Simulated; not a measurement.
System: TlNiI3, space group Pm-3m.

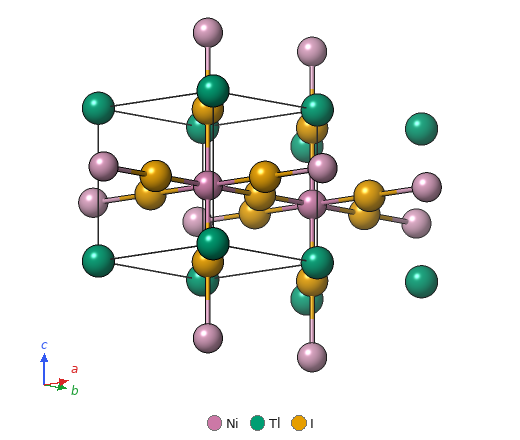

The structure (nickel pink, thallium teal, iodine orange). 1×2×1 cells are drawn. Some periodic images of atoms are drawn too.

It takes space group Pm-3m (No. 221, cubic). The conventional cell has a = 5.568 Å, b = 5.568 Å, c = 5.568 Å, α = 90.00°, β = 90.00°, γ = 90.00°. Ni has 6 I at 2.78 Å nearest. Nearest to Tl lie 12 I at 3.94 Å. Nearest to I lie 2 Ni at 2.78 Å. Relaxed from a cell built as: invented: MnTlCl3 (Pm-3m) with I for Cl, Ni for Mn. Farther neighbours and most contacts between anions are not listed.

```yaml
crystal:
  lattice:
    - [5.56832, 0.00000, 0.00000]
    - [0.00000, 5.56832, 0.00000]
    - [0.00000, 0.00000, 5.56832]
  atoms:
    - { symbol: Ni, position: [0.50000, 0.50000, 0.50000] }
    - { symbol: Tl, position: [0.00000, 0.00000, 0.00000] }
    - { symbol: I, position: [0.00000, 0.50000, 0.50000] }
    - { symbol: I, position: [0.50000, 0.50000, 0.00000] }
    - { symbol: I, position: [0.50000, 0.00000, 0.50000] }
```

Computed with an electronic-structure code: r²SCAN with U = 1.8 eV on Ni d; plane-wave spin-polarised DFT, collinear, default PAW files, self-consistent single point. Settings: cutoff 500 eV, 4×4×4 k-mesh, Fermi-Dirac occupations, smearing width 0.02 eV, r2SCAN, initial order ferro +, supercell matrix ([1, 0, 0], [0, 1, 0], [0, 0, 1]), start orbitals atoms, starting moments 2 0 0 0 0 μB. The run is spin-polarised. Functional: r²SCAN with U = 1.8 eV on Ni d. The compound is invented; its stability against other structures was not tested.

Question: What does the calculation give for the site moment?

The site moments add up to 1.87 μB, near the cell's 2.00 μB; the rest lies between the atoms. Symmetry leaves 3 kinds of site among the 5 atoms, and equivalent atoms carry values of equal size. Of the site moment by atom, the largest in size is 1.64 μB, on Ni1.

Site moment by atom:

```
atom  site moment (μB)
 Ni1              1.64
 Tl2              0.00
  I3              0.08
  I4              0.08
  I5              0.08
```

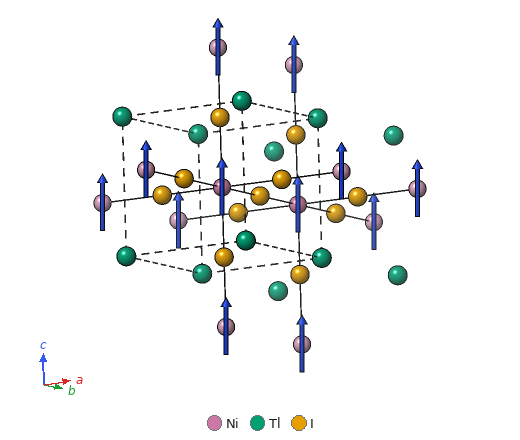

Site moment as arrows, the longest 1.64 μB. Up and down stand for the sign. Arrows give size and sign along the axis of quantisation, drawn up and down the page. 1×2×1 cells are drawn.

Cost of the run (SCF, r2SCAN+U, spin-polarised, TlNiI3, 5 atoms, k-mesh 4×4×4, cutoff 500 eV): 98 s of wall time on 2 threads of Arm Neoverse V2, shared host.

[Logs and program files are shortened in this print: banners, set-up blocks, solver, clock and traceback lines can be left out without a mark of their own.]

[Logs are printed without paths, hosts, clocks, repeated set-up lines and the standing remarks that a program may print on its own settings, such as how far it seeks lower states.]

[Hosts, paths, dates, database ids (printed as entryN), source tags and the programs' standing remarks are cut or masked in the printed files.]

[Where a cell is said to come from a database of computed structures, the database is the Materials Project.]
